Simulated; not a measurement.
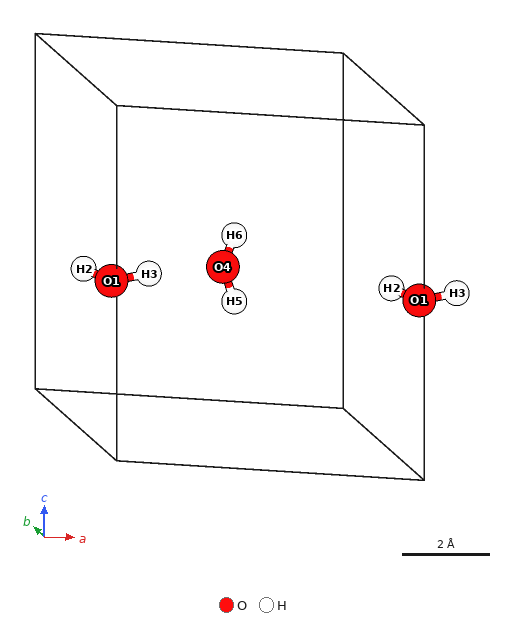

Figure 1. The input geometry (ball-and-stick view of the cell of the calculation, with the vacuum cut short, seen slightly off an axis; atoms are numbered from 1 in the order of the input). Near neighbours in the crystal (not all of them lie inside the picture): O has 2 H at 0.97 to 0.98 Å; H has 1 O at 0.97 to 0.98 Å.

# Single-point calculation, with input and output: H$_{2}$O

H$_{2}$O (molecule in a box, 6 atoms in the cell), computed with DFT PBE+D3(BJ), scalar-relativistic, plane waves, PAW, no spin polarisation.

The structure derives from an entry of the Crystallography Open Database. It belongs to a series of runs on one base structure; here: the molecular layer at its places in the relaxed adsorbed structure. Figures and captions count atoms from 1; the log counts them from 0 in places.

## Input file
```yaml
crystal:
  lattice:
    - [7.3951485247, 0.0, 0.0]
    - [-3.6975742623, 6.4043864871, 0.0]
    - [0.0, 0.0, 19.5677100066]
  atoms:
    - { symbol: O, position: [-0.0110022444, 0.0205924892, 0.5740303271] }
    - { symbol: H, position: [-0.0802660644, 0.1013380257, 0.5800492993] }
    - { symbol: H, position: [0.1379970443, 0.1251844691, 0.5772343902] }
    - { symbol: O, position: [0.4314919652, 0.3255790636, 0.5748796843] }
    - { symbol: H, position: [0.4825354961, 0.3793436068, 0.5292439705] }
    - { symbol: H, position: [0.5004315935, 0.4472290718, 0.6043013076] }
basis:
  ecutwfc: 420
kpoints:
  mp_grid: { grid: [3, 3, 1] }
hamiltonian:
  xc: pbe
  dispersion: d3bj
scf:
  occupations: { method: gaussian, width: 0.05 }
output:
  forces: true
  eigenvalues: true
  write_density: true
  volumetric_format: npy
efield:
  axis: 3
  dipole_correction: true
  ramp_width: 0.04
```

Run on 2 threads of Arm Neoverse V1, 24 GiB of memory available, shared host.

Run as:
```bash
dft run input.yaml --threads 2 --pin off --max-ram 6144MiB --backend cpu --events-out ev --progress --plain --runs-dir out
```

## What the program printed
```
Engine: dft, aarch64-unknown-linux-gnu
Pseudopotentials: kind: paw
Pseudopotential: O, paw, valence charge 6, recommended cutoff 420 eV (normal), O.paw
Pseudopotential: H, paw, valence charge 1, recommended cutoff 420 eV (normal), H.paw
Functional definition: PBE
  parameter kappa = 0.804
  parameter beta = 0.06672455060314922
  exchange = pbe_x(kappa = kappa, mu = beta*pi^2/3)
  correlation = pbe_c(beta = beta)
Crystal: 6 atoms, lattice volume = 926.754 Å³
Basis set: ecut = 420 eV, 18089 PW (Γ), exchange–correlation on 100×100×270 points (8 copies of the dense FFT grid, shifted against one another)
Bands: 14, of which v1, the nominal top of the filled ones, is band 8 counted from 1 (7 counted from 0)
Symmetry: 1 space group operations
Space group: P1 (ITA 1), of the structure as read, at distance tolerance 9.7e-5 Å
k-points: 5 of 9 (time reversal used)
Non-local potential: O, projectors of the file, l = 0: 2, l = 1: 2, l = 2: 1
Non-local potential: H, projectors of the file, l = 0: 2, l = 1: 1
PAW form: soft (Blöchl's): semilocal exchange-correlation on the pseudo side does not see the compensation charge
PAW one-centre angular grid: O, 110 points (default); XC on 64 Gauss nodes
PAW one-centre angular grid: H, 110 points (default); XC on 64 Gauss nodes
Initial density: superposition of atomic densities (neutral atoms: chi_scale 0, normalization atom), corrected by the library's trained network
Initial wavefunctions: pseudopotential atomic-orbital guess
Functional: x = pbe(κ = 0.804, μ = 0.2195149727645171), c = pbe(β = 0.06672455060314922)
SCF iter   1: F=—  HF=-1198.791467 eV  |F-HF|=—  |Δ(HF+E_count)|=         —  Δρ=1.54e-3  dr2=4.73e-2  ethr=1.77e-3  p=-0.033 e·Å  D=-6.43e-3 V/Å  ΔV_dip=0.13 eV  dr2_dipole=5.12e-6  V_vac-E_F(+/−)=4.44/4.32 eV  ⟨swp⟩=7.4  Hψ=569  notcnv=0
efield: sawtooth ramp at fractional position 0.0468 (placed from the atoms, in the widest stretch of the axis that holds none; the zero of the levels goes with the place), width 0.0400; the density the first Hamiltonian is built on has a dipole p = -0.033 e·Å; the dipole correction subtracts the counter field D = -6.43e-3 V/Å, which shifts the + side's vacuum level by +0.13 eV against the − side's; the planar-averaged density in the ramp window peaks in size at 9.9e-7 e/Å³
preconditioner: auto → Resta (q_TF=auto, 1.387 Å⁻¹)  ε∞=1.2  [insulator: Δε(μ)=5.387 eV  Ē_g=10.250 eV  σ=0.050 eV  W_gap=1.00  n_scr=50 (ndim 8)  ℏωp=4.2 eV  f_vac=0.872  D(μ)=0.00/eV (n_scr^D=0)  ε∞_Penn≈1.2  vacuum switching on, ρ_ref=7.6e-3 e/Å³]
SCF iter   2: F=—  HF=-1198.775920 eV  |F-HF|=—  |Δ(HF+E_count)|=   1.55e-2  Δρ=1.26e-3  dr2=1.07e-2  ethr=2.96e-4  p=-0.037 e·Å  D=-7.14e-3 V/Å  ΔV_dip=0.14 eV  dr2_dipole=4.95e-6  V_vac-E_F(+/−)=4.22/4.08 eV  ⟨swp⟩=3.0  Hψ=181  notcnv=0  defer=9
SCF iter   3: F=—  HF=-1198.773302 eV  |F-HF|=—  |Δ(HF+E_count)|=   2.62e-3  Δρ=2.36e-4  dr2=1.53e-3  ethr=6.69e-5  p=-0.039 e·Å  D=-7.70e-3 V/Å  ΔV_dip=0.15 eV  dr2_dipole=6.99e-7  V_vac-E_F(+/−)=4.26/4.11 eV  ⟨swp⟩=2.2  Hψ=113  notcnv=0  defer=10
SCF iter   4: F=—  HF=-1198.772992 eV  |F-HF|=—  |Δ(HF+E_count)|=   3.10e-4  Δρ=9.79e-5  dr2=2.39e-4  ethr=9.59e-6  p=-0.041 e·Å  D=-8.04e-3 V/Å  ΔV_dip=0.16 eV  dr2_dipole=1.02e-7  V_vac-E_F(+/−)=4.23/4.08 eV  ⟨swp⟩=3.0  Hψ=100  notcnv=0  defer=10
SCF iter   5: F=—  HF=-1198.772996 eV  |F-HF|=—  |Δ(HF+E_count)|=   4.36e-6  Δρ=3.89e-5  dr2=1.50e-5  ethr=1.49e-6  p=-0.042 e·Å  D=-8.20e-3 V/Å  ΔV_dip=0.16 eV  dr2_dipole=1.46e-9  V_vac-E_F(+/−)=4.22/4.06 eV  ⟨swp⟩=2.2  Hψ=111  notcnv=0  defer=10
SCF iter   6: F=—  HF=-1198.773034 eV  |F-HF|=—  |Δ(HF+E_count)|=   3.81e-5  Δρ=1.00e-5  dr2=5.26e-7  ethr=9.36e-8  p=-0.042 e·Å  D=-8.23e-3 V/Å  ΔV_dip=0.16 eV  dr2_dipole=2.01e-10  V_vac-E_F(+/−)=4.22/4.06 eV  ⟨swp⟩=2.0  Hψ=110  notcnv=0  defer=10
SCF iter   7: F=-1198.773036 eV  HF=-1198.773036 eV  |F-HF|=5.65e-8  |Δ(HF+E_count)|=   1.23e-6  Δρ=2.00e-6  dr2=1.69e-8  ethr=6.25e-10  p=-0.042 e·Å  D=-8.24e-3 V/Å  ΔV_dip=0.16 eV  dr2_dipole=6.61e-16  V_vac-E_F(+/−)=4.22/4.06 eV  ⟨swp⟩=15.6  Hψ=515  notcnv=0
SCF 1 converged in 7 iterations: F = -1198.773036 eV  dr2 = 1.69e-8
  greatest PAW one-centre occupation: 0.867 electrons in one spin orbital (limit 2), on the O atom at site 0 (counted from 0), in its partial waves of l = 0
SCF converged after 7 iterations
Free energy (F): -1198.773036 eV
Harris-Foulkes:  -1198.773036 eV  (|F-HF|=5.65e-8)
Internal energy: -1198.773036 eV  (E = F + TS)
E sigma→0 (E₀):  -1198.773036 eV
Fermi energy:    -3.882680 eV
Dipole field:    D = -0.008241 V/Å  (p = -0.042205 e·Å, saw-weighted, corrected)
Work function:   Φ+ = 4.2177 eV   Φ− = 4.0565 eV
Levels:          The Fermi level and band energies are counted from a zero that moves with the ramp; work functions are not
--- Per-component energies (eV) ---
  E_band       = -215.256658
  E_kinetic    = 404.234698
  E_local      = -2991.747471  (includes V_loc(G=0)·N_el)
  E_nonlocal   = 103.238120
  E_hartree    = 1287.882637
  E_xc         = -181.189984
  E_vxc        = -231.430987  (∫ρ·V_xc dr)
  E_paw        = -319.341802  (= ΣΔE_a)
  E_vpaw       = -75.336960  (= ΣTr[D̂ρ^β])
  E_aug_tail   = -0.000009  (compensation charges beyond the density's cutoff)
  E_efield     = 0.000174  (sawtooth field / dipole correction)
  E_vefield    = 0.019041  (∫n·V_field dr)
  E_ewald      = 498.193392
  E_disp       = -0.042790  (pairwise vdW)
  E_smearing   = -0.000000  (= −TS)
  E_closure    = 0.000000  (closes the sum)
  Σ components = -1198.773036   (vs F -1198.773036, Δ=0.00e0)
--- Forces (eV/Å), atoms counted from 1 ---
  atom   1  O      0.02449094     0.03406769     0.01115162
  atom   2  H     -0.00879689    -0.00424807    -0.00090417
  atom   3  H     -0.03222383    -0.04525750    -0.00581558
  atom   4  O      0.03346432     0.04307897    -0.16398646
  atom   5  H     -0.02665767    -0.03579796     0.17031649
  atom   6  H      0.00968463     0.00809047    -0.01076821
  max |Σ_I F_I| component: 6.64e-5 eV/Å
--- Band table (eV; the first three rows and the last of 5) ---
  k-point 0: bands = ["-25.5948", "-24.2875", "-13.3508", "-12.1809", "-9.8118", "-8.4884", "-7.5212", "-6.3830", "-1.3834", "0.0895", "0.3405", "1.0986", "1.2406", "1.3127"]
  k-point 1: bands = ["-25.5947", "-24.2877", "-13.3505", "-12.1786", "-9.8046", "-8.5053", "-7.5268", "-6.3837", "-1.0062", "0.3392", "0.4845", "0.7511", "1.3725", "1.5084"]
  k-point 2: bands = ["-25.5947", "-24.2878", "-13.3505", "-12.1785", "-9.8035", "-8.5073", "-7.5257", "-6.3836", "-0.9887", "0.2803", "0.4753", "0.7503", "1.4120", "1.5749"]
  k-point 4: bands = ["-25.5948", "-24.2875", "-13.3509", "-12.1809", "-9.8112", "-8.4928", "-7.5205", "-6.3826", "-1.0309", "0.2897", "0.5060", "0.7495", "1.4582", "1.5627"]
```

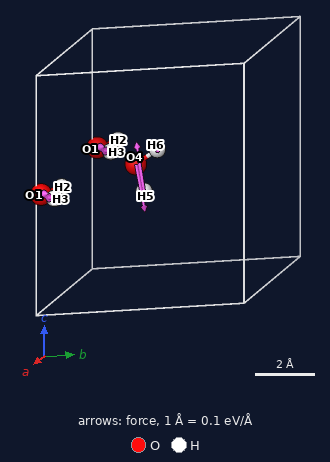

Figure 2. Forces on the atoms as pink arrows (ball-and-stick view of the cell of the calculation, with the vacuum cut short, seen slightly off an axis; atoms are numbered from 1 in the order of the input); the smallest are left out. The largest act on H5 (0.18 eV/Å); O4 (0.17 eV/Å); H3 (0.06 eV/Å). The geometry is not a stationary point of this energy.

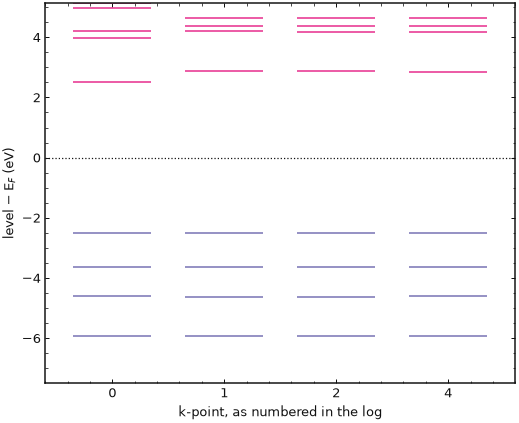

Figure 3. Kohn–Sham levels near the Fermi level (dotted) at the few k-points that the log prints; levels within 0.02 eV of each other stand side by side. Among these points the highest filled and lowest empty levels are 5.00 eV apart, which is the gap on the mesh.

## Results in brief

```json
{"quantity": "outcome", "value": "converged"}
{"quantity": "electrons treated", "value": "16"}
{"quantity": "free energy", "value": "−1198.7730 eV"}
{"quantity": "Fermi energy", "value": "−3.883 eV"}
{"quantity": "gap on the k-point mesh", "value": "5.00 eV"}
{"quantity": "largest force (length of the vector)", "value": "0.176 eV/Å"}
{"quantity": "wall time", "value": "5.2 s (CPU time 10 s)"}
{"quantity": "peak memory", "value": "0.71 GiB"}
```
